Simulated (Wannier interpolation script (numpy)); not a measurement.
# Spin Hall conductivity of MoP as the cell is strained

MoP in the hexagonal space group P6̄m2, with a = 3.223 Å and c = 3.191 Å. PBE with spin–orbit coupling in Quantum ESPRESSO, Wannier interpolation from 5 × 5 × 4 to 95 × 95 × 76 k-points, with Fermi occupations at 300 K. The component σ^z_xy gives the flow along x of spin along z when the field points along y; the unit is (ħ/e) S/cm, and numbers given in ħ/2e are twice as large. Here x lies along a and z along c. The other runs scale all edges of this cell.

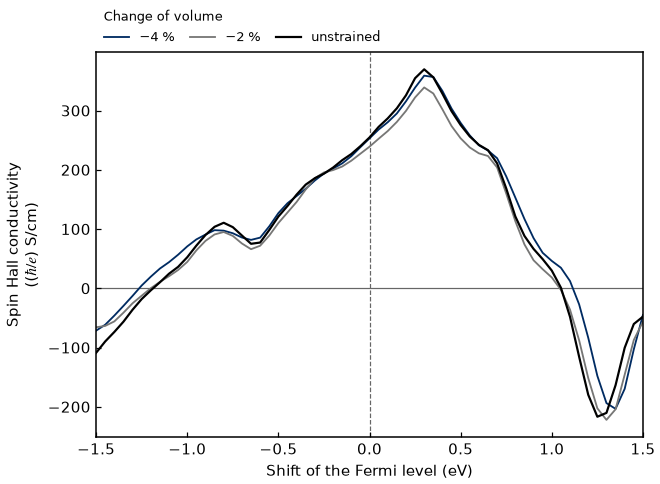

| change of volume | cell volume (Å³) | spin Hall conductivity σ^z_xy at the Fermi level ((ħ/e) S/cm) |
| --- | --- | --- |
| −4 % | 27.56 | 253 |
| −2 % | 28.13 | 239 |
| unstrained | 28.71 | 255 |

At the Fermi level the spin Hall conductivity σ^z_xy stays within 239 to 255 (ħ/e) S/cm over the series. Each curve has its own Fermi level as zero. What impurities add to the effect isn't part of this sum.

Unless a measurement is named, the values are calculated.

Wall times in the study that this comes from, which may hold more runs than are used here (PBE, spin-orbit, MoP, 2 atoms, cutoff 925.2 eV), on shared hosts:

| program | run | k-mesh | hardware | runs | wall time |
| --- | --- | --- | --- | --- | --- |
| Quantum ESPRESSO's pw.x | SCF | 8×8×7 | 4 MPI ranks of Arm Neoverse V2 | 3 | 13 to 14 s each |
| Quantum ESPRESSO's pw.x | states at fixed density | 5×5×4 | 4 MPI ranks of Arm Neoverse V2 | 3 | 62 to 66 s each |
| Wannier interpolation script | sums over meshes up to 95×95×76 | 5×5×4 | 4 threads of Arm Neoverse V2 | 3 | 32 to 34 s each |

Each time is that of one step. Some steps read the files of earlier runs, which need not all be listed here.
